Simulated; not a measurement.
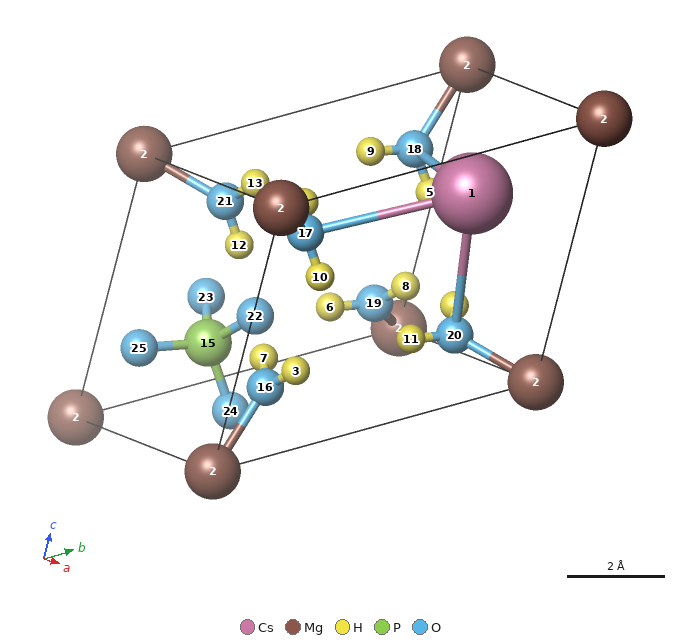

Fig. 1: The input geometry (ball-and-stick view of the cell of the calculation, seen slightly off an axis; atoms are numbered from 1 in the order of the input).

## Field-gradient calculation of CsMgPH12O10 (part 1 of 2)

The run: field-gradient calculation of CsMgPH12O10 (F-43m, 25 atoms in the cell). Method and program: DFT, PBE, plane waves, PAW, no spin polarisation.

Figures and captions count atoms from 1; the log counts them from 0 in places.

### The input
```yaml
crystal:
  lattice:
    - [0.0, 5.0154, 5.0154]
    - [5.0154, 0.0, 5.0154]
    - [5.0154, 5.0154, 0.0]
  atoms:
    - { symbol: Cs, position: [0.75, 0.75, 0.75] }
    - { symbol: Mg, position: [0.0, 0.0, 0.0] }
    - { symbol: H, position: [0.8535103202, 0.2631997827, 0.2631997827] }
    - { symbol: H, position: [0.6200901145, 0.2631997827, 0.8535103202] }
    - { symbol: H, position: [0.2631997827, 0.8535103202, 0.6200901145] }
    - { symbol: H, position: [0.2631997827, 0.6200901145, 0.2631997827] }
    - { symbol: H, position: [0.6200901145, 0.2631997827, 0.2631997827] }
    - { symbol: H, position: [0.2631997827, 0.8535103202, 0.2631997827] }
    - { symbol: H, position: [0.2631997827, 0.6200901145, 0.8535103202] }
    - { symbol: H, position: [0.8535103202, 0.2631997827, 0.6200901145] }
    - { symbol: H, position: [0.8535103202, 0.6200901145, 0.2631997827] }
    - { symbol: H, position: [0.2631997827, 0.2631997827, 0.6200901145] }
    - { symbol: H, position: [0.2631997827, 0.2631997827, 0.8535103202] }
    - { symbol: H, position: [0.6200901145, 0.8535103202, 0.2631997827] }
    - { symbol: P, position: [0.25, 0.25, 0.25] }
    - { symbol: O, position: [0.7928387913, 0.2071612087, 0.2071612087] }
    - { symbol: O, position: [0.7928387913, 0.2071612087, 0.7928387913] }
    - { symbol: O, position: [0.2071612087, 0.7928387913, 0.7928387913] }
    - { symbol: O, position: [0.2071612087, 0.7928387913, 0.2071612087] }
    - { symbol: O, position: [0.7928387913, 0.7928387913, 0.2071612087] }
    - { symbol: O, position: [0.2071612087, 0.2071612087, 0.7928387913] }
    - { symbol: O, position: [0.3397561355, 0.3397561355, 0.3397561355] }
    - { symbol: O, position: [0.9807315934, 0.3397561355, 0.3397561355] }
    - { symbol: O, position: [0.3397561355, 0.3397561355, 0.9807315934] }
    - { symbol: O, position: [0.3397561355, 0.9807315934, 0.3397561355] }
kpoints:
  mp_grid: { grid: [4, 4, 4] }
scf:
  occupations: { method: fermi_dirac, width: 0.02 }
  initial_density: { chi_scale: 0.3 }
hamiltonian:
  xc: pbe
  pseudopotentials: { kind: paw }
output:
  forces: true
  stress: true
  populations: true
  efg:
    quadrupole_moments_barn: { Cs: -0.00343, Mg: 0.1994, H: 0.00285783, O: -0.02558 }
    contact_densities: true
accuracy: high
```

Run on 1 thread of Intel Xeon @ 2.50GHz (Skylake/Cascade Lake), 176 GiB of memory available, shared host.

Run as:
```bash
dft run input.yaml --threads 1 --pin off --max-ram 2560MiB --backend cpu --events-out ev --progress --plain --runs-dir out
```

### Output
```
Cs: output.efg is read without spin–orbit coupling, which moves field gradients at and beside such atoms by some per cent and up to a factor of two; PAW files take it under magnetization.noncollinear and magnetization.spin_orbit
Engine: dft, x86_64-unknown-linux-gnu
Pseudopotentials: kind: paw
Pseudopotential: Cs, paw, valence charge 9, recommended cutoff 420 eV (normal), Cs.paw
Pseudopotential: Mg, paw, valence charge 10, recommended cutoff 420 eV (normal), Mg.paw
Pseudopotential: H, paw, valence charge 1, recommended cutoff 420 eV (normal), H.paw
Pseudopotential: P, paw, valence charge 5, recommended cutoff 420 eV (normal), P.paw
Pseudopotential: O, paw, valence charge 6, recommended cutoff 420 eV (normal), O.paw
Functional definition: PBE
  parameter kappa = 0.804
  parameter beta = 0.06672455060314922
  exchange = pbe_x(kappa = kappa, mu = beta*pi^2/3)
  correlation = pbe_c(beta = beta)
Crystal: 25 atoms, lattice volume = 252.317 Å³
Basis set: ecut = 420 eV, 4957 PW (Γ), exchange–correlation on 108×108×108 points (8 copies of the dense FFT grid, shifted against one another)
Bands: 73, of which v1, the nominal top of the filled ones, is band 48 counted from 1 (47 counted from 0)
Symmetry: 24 space group operations
Space group: F-43m (ITA 216), of the structure as read, at distance tolerance 6.3e-5 Å
k-points: 8 of 64 (time reversal used)
Non-local potential: Cs, projectors of the file, l = 0: 3, l = 1: 2, l = 2: 2, l = 3: 2
Non-local potential: Mg, projectors of the file, l = 0: 3, l = 1: 2, l = 2: 1
Non-local potential: H, projectors of the file, l = 0: 2, l = 1: 1
Non-local potential: P, projectors of the file, l = 0: 2, l = 1: 2, l = 2: 2
Non-local potential: O, projectors of the file, l = 0: 2, l = 1: 2, l = 2: 1
PAW form: soft (Blöchl's): semilocal exchange-correlation on the pseudo side does not see the compensation charge
PAW one-centre angular grid: Cs, 194 points (default); XC on 64 Gauss nodes
PAW one-centre angular grid: Mg, 110 points (default); XC on 64 Gauss nodes
PAW one-centre angular grid: H, 110 points (default); XC on 64 Gauss nodes
PAW one-centre angular grid: P, 110 points (default); XC on 64 Gauss nodes
PAW one-centre angular grid: O, 110 points (default); XC on 64 Gauss nodes
Initial density: superposition of atomic densities (chi_scale 0.3, normalization cell, long waves kept (reshape's long-wave potential 0.10 eV rms))
Initial wavefunctions: pseudopotential atomic-orbital guess
Functional: x = pbe(κ = 0.804, μ = 0.2195149727645171), c = pbe(β = 0.06672455060314922)
SCF iter   1: F=—  HF=-14282.159886 eV  |F-HF|=—  |Δ(HF+E_count)|=         —  Δρ=2.95e-1  dr2=7.08e2  ethr=3.10e-3  ⟨swp⟩=11.2  Hψ=3958  notcnv=0  defer=68
preconditioner: auto → LDOS  [insulator: Δε(μ)=0.183 eV  Ē_g=12.504 eV  σ=0.020 eV  W_gap=0.60  n_scr=58 (ndim 8)  ℏωp=21.7 eV  f_vac=0.063  D(μ)=4.31/eV (n_scr^D=14)  ε∞_Penn≈4.0  β→1.0]
SCF iter   2: F=—  HF=-14317.245549 eV  |F-HF|=—  |Δ(HF+E_count)|=    3.51e1  Δρ=6.98e-1  dr2=2.09e3  ethr=3.10e-3  ⟨swp⟩=11.6  Hψ=2774  notcnv=0  defer=90  recentre
SCF iter   3: F=—  HF=-14283.536716 eV  |F-HF|=—  |Δ(HF+E_count)|=    3.37e1  Δρ=6.33e-1  dr2=2.20e3  ethr=3.10e-3  ⟨swp⟩=4.0  Hψ=1588  notcnv=0  defer=145
SCF iter   4: F=—  HF=-14240.293347 eV  |F-HF|=—  |Δ(HF+E_count)|=    4.32e1  Δρ=1.16e-1  dr2=2.93e1  ethr=3.10e-3  ⟨swp⟩=10.5  Hψ=2140  notcnv=0  defer=122
SCF iter   5: F=—  HF=-14232.737288 eV  |F-HF|=—  |Δ(HF+E_count)|=    7.56e0  Δρ=7.40e-2  dr2=1.16e1  ethr=3.10e-3  ⟨swp⟩=6.2  Hψ=1355  notcnv=0  defer=140
SCF iter   6: F=—  HF=-14228.929080 eV  |F-HF|=—  |Δ(HF+E_count)|=    3.81e0  Δρ=3.66e-2  dr2=3.58e0  ethr=3.10e-3  ⟨swp⟩=6.4  Hψ=1528  notcnv=0  defer=147
SCF iter   7: F=—  HF=-14228.109132 eV  |F-HF|=—  |Δ(HF+E_count)|=   8.20e-1  Δρ=2.24e-2  dr2=2.31e0  ethr=3.10e-3  ⟨swp⟩=3.1  Hψ=1095  notcnv=0  defer=147
SCF iter   8: F=—  HF=-14227.718582 eV  |F-HF|=—  |Δ(HF+E_count)|=   3.91e-1  Δρ=1.56e-2  dr2=1.35e0  ethr=2.40e-3  ⟨swp⟩=3.4  Hψ=660  notcnv=0  defer=147
SCF iter   9: F=—  HF=-14227.564321 eV  |F-HF|=—  |Δ(HF+E_count)|=   1.54e-1  Δρ=1.45e-2  dr2=1.19e0  ethr=1.41e-3  ⟨swp⟩=1.5  Hψ=682  notcnv=0  defer=147
SCF iter  10: F=—  HF=-14227.218490 eV  |F-HF|=—  |Δ(HF+E_count)|=   3.46e-1  Δρ=1.02e-2  dr2=6.89e-1  ethr=1.24e-3  ⟨swp⟩=3.9  Hψ=910  notcnv=0  defer=147
SCF iter  11: F=—  HF=-14227.186321 eV  |F-HF|=—  |Δ(HF+E_count)|=   3.22e-2  Δρ=9.95e-3  dr2=6.14e-1  ethr=7.18e-4  ⟨swp⟩=2.2  Hψ=695  notcnv=0  defer=147
SCF iter  12: F=—  HF=-14226.895615 eV  |F-HF|=—  |Δ(HF+E_count)|=   2.91e-1  Δρ=5.23e-3  dr2=1.81e-1  ethr=6.40e-4  ⟨swp⟩=5.9  Hψ=994  notcnv=0  defer=147
SCF iter  13: F=—  HF=-14226.772759 eV  |F-HF|=—  |Δ(HF+E_count)|=   1.23e-1  Δρ=1.15e-3  dr2=2.74e-3  ethr=1.88e-4  ⟨swp⟩=7.4  Hψ=1285  notcnv=0  defer=142
SCF iter  14: F=—  HF=-14226.771800 eV  |F-HF|=—  |Δ(HF+E_count)|=   9.59e-4  Δρ=3.06e-4  dr2=2.21e-4  ethr=2.85e-6  ⟨swp⟩=2.8  Hψ=1004  notcnv=0  defer=142
SCF iter  15: F=—  HF=-14226.771762 eV  |F-HF|=—  |Δ(HF+E_count)|=   3.78e-5  Δρ=7.91e-5  dr2=1.12e-5  ethr=2.30e-7  ⟨swp⟩=2.2  Hψ=767  notcnv=0  defer=142
SCF iter  16: F=—  HF=-14226.771608 eV  |F-HF|=—  |Δ(HF+E_count)|=   1.54e-4  Δρ=2.04e-5  dr2=8.66e-7  ethr=1.17e-8  ⟨swp⟩=2.4  Hψ=907  notcnv=0  defer=142
iter 17 met the thresholds in force, and the SCF goes on for the forces or the stress (scf.convergence.dr2_threshold)
SCF iter  17: F=-14226.771608 eV  HF=-14226.771608 eV  |F-HF|=2.97e-8  |Δ(HF+E_count)|=   1.95e-7  Δρ=3.84e-6  dr2=3.81e-8  ethr=1.04e-10  ⟨swp⟩=26.0  Hψ=6516  notcnv=0
SCF iter  18: F=—  HF=-14226.771608 eV  |F-HF|=—  |Δ(HF+E_count)|=   1.11e-8  Δρ=1.22e-6  dr2=4.28e-9  ethr=3.97e-11  ⟨swp⟩=2.9  Hψ=873  notcnv=0
SCF iter  19: F=-14226.771608 eV  HF=-14226.771608 eV  |F-HF|=9.09e-12  |Δ(HF+E_count)|=  2.26e-10  Δρ=1.91e-7  dr2=7.43e-11  ethr=1.00e-12  ⟨swp⟩=3.8  Hψ=2411  notcnv=0
SCF 1 converged in 19 iterations: F = -14226.771608 eV  dr2 = 7.43e-11
  greatest PAW one-centre occupation: 1.000 electrons in one spin orbital (limit 2), on the Mg atom at site 1 (counted from 0), in its partial waves of l = 0
```

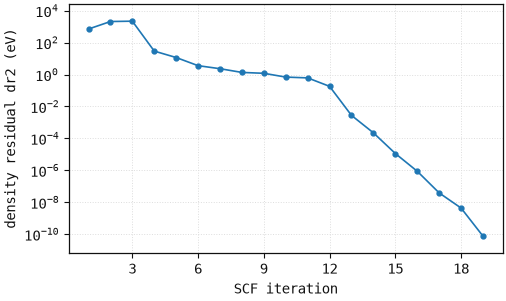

Fig. 2: Convergence of the self-consistent field: density residual dr2 against the SCF iteration. The residual comes down, with one marked jump up, by a factor of about 3, at step 2.

```
SCF converged after 19 iterations
Free energy (F): -14226.771608 eV
Harris-Foulkes:  -14226.771608 eV  (|F-HF|=9.09e-12)
Internal energy: -14226.771608 eV  (E = F + TS)
E sigma→0 (E₀):  -14226.771608 eV
Fermi energy:    3.872166 eV
--- Per-component energies (eV) ---
  E_band       = -881.116194
  E_kinetic    = 2231.105781
  E_local      = -7977.294553  (includes V_loc(G=0)·N_el)
  E_nonlocal   = 656.828618
  E_hartree    = 2972.998967
  E_xc         = -1113.877274
  E_vxc        = -1309.722489  (∫ρ·V_xc dr)
  E_paw        = -7521.501184  (= ΣΔE_a)
  E_vpaw       = -428.042976  (= ΣTr[D̂ρ^β])
  E_aug_tail   = 0.011853  (compensation charges beyond the density's cutoff)
  E_ewald      = -3475.043815
  E_smearing   = -0.000000  (= −TS)
  E_closure    = -0.000000  (closes the sum)
  Σ components = -14226.771608   (vs F -14226.771608, Δ=0.00e0)
--- Forces (eV/Å), atoms counted from 1 ---
  atom   1  Cs     0.00000000    -0.00000000    -0.00000000
  atom   2  Mg     0.00000000    -0.00000000    -0.00000000
  atom   3  H     -0.00050501    -0.00013991    -0.00013991
  atom   4  H     -0.00013991     0.00050501     0.00013991
  atom   5  H      0.00050501     0.00013991    -0.00013991
  atom   6  H      0.00013991    -0.00050501     0.00013991
  atom   7  H     -0.00050501     0.00013991     0.00013991
  atom   8  H     -0.00013991    -0.00050501    -0.00013991
  atom   9  H      0.00050501    -0.00013991     0.00013991
  atom  10  H      0.00013991     0.00050501    -0.00013991
  atom  11  H      0.00013991    -0.00013991     0.00050501
  atom  12  H      0.00013991     0.00013991    -0.00050501
  atom  13  H     -0.00013991    -0.00013991    -0.00050501
  atom  14  H     -0.00013991     0.00013991     0.00050501
  atom  15  P      0.00000000    -0.00000000     0.00000000
  atom  16  O      0.00155395    -0.00000000    -0.00000000
  atom  17  O      0.00000000    -0.00155395     0.00000000
  atom  18  O     -0.00155395    -0.00000000    -0.00000000
  atom  19  O      0.00000000     0.00155395     0.00000000
  atom  20  O      0.00000000    -0.00000000    -0.00155395
  atom  21  O      0.00000000     0.00000000     0.00155395
  atom  22  O      0.00111450     0.00111450     0.00111450
  atom  23  O      0.00111450    -0.00111450    -0.00111450
  atom  24  O     -0.00111450    -0.00111450     0.00111450
  atom  25  O     -0.00111450     0.00111450    -0.00111450
  max |Σ_I F_I| component: 1.37e-17 eV/Å
--- Stress (GPa, compression-positive) ---
        1.556849      -0.000000      -0.000000
       -0.000000       1.556849       0.000000
       -0.000000       0.000000       1.556849
  P = ⅓ Tr σ = 1.5568 GPa (15.568 kbar)
```

The run behind this (25 atoms in its input) took 38 s of wall time on one thread of Intel Xeon Platinum 8259CL (Skylake/Cascade Lake). The machine was shared, so the time is rough. The program was a development build.
